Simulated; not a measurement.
# How the lattice of cubic BN takes up heat

BN (space group F4̄3m, No. 216); a = 3.581 Å. The phonons behind the curve were computed with LDA by finite displacements in a 4 × 4 × 4 supercell, at the computed lattice constants.

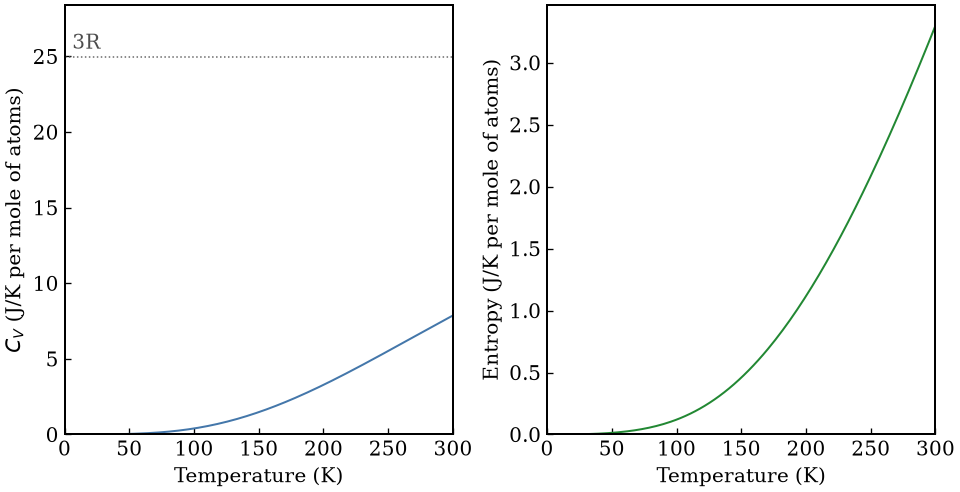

At 300 K the heat capacity is 7.9 J/K per mole of atoms, 32 % of the classical 3R = 24.9. The highest phonon frequency is 1298 cm⁻¹, which corresponds to 1868 K: far below that temperature the stiffest modes are hardly excited. The vibrational entropy at 300 K is 3.3 J/K per mole of atoms. The calculation is harmonic and at constant volume, so a measured heat capacity at constant pressure lies somewhat higher at high temperature.

Cost of the run (finite-displacement phonons and thermal conductivity, LDA, BN, 2 atoms in the unit cell, k-mesh 8×8×8, cutoff 420 eV, supercell 4×4×4, third-order supercell 4×4×4, dense mesh 29×29×29): 1.7 min of wall time on 1 × NVIDIA GB200 with 18 threads of Arm Neoverse V2, shared host.
